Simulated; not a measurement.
# Relaxation around Ta on the Ca site in CaO

Ta on the Ca site in CaO, a crystal with space group Fm3̄m: charge state −1, in a supercell of 54 atoms whose total spin moment was set to 2 μB. The atoms were relaxed with r²SCAN.

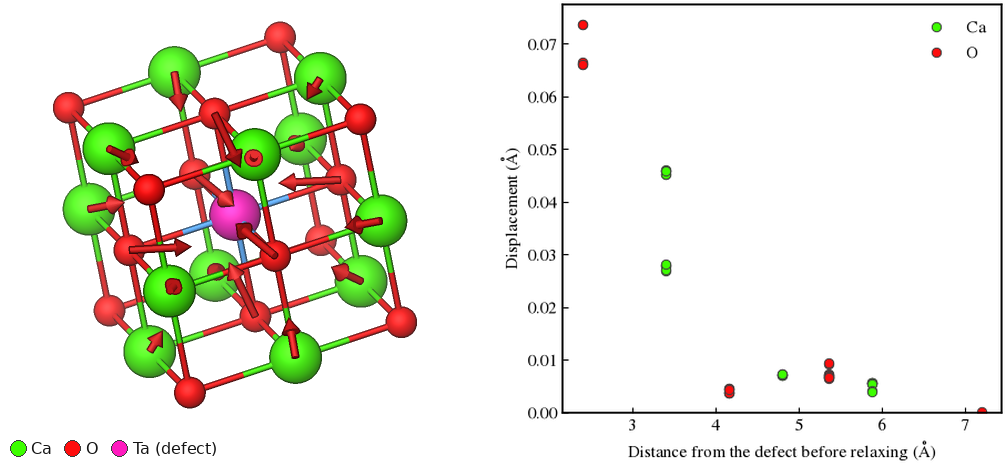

Left: the surroundings of the defect before relaxing, with arrows 20 times as long as the displacements. Right: how far each other atom moves.

The nearest neighbours of the Ta atom are six O. Their distance from it shrinks from 2.40 to 2.33 Å on average. The largest displacement of another atom is 0.07 Å; beyond 5.1 Å, half the shortest distance between a defect and its periodic image, no atom moves by more than 0.01 Å.

Run time: 4.9 min on 4 threads of Arm Neoverse V2, shared host (relaxation of atoms, r2SCAN, spin-polarised, Ca26TaO27, 54 atoms, charge -1, k-mesh 1×1×1, cutoff 500 eV).
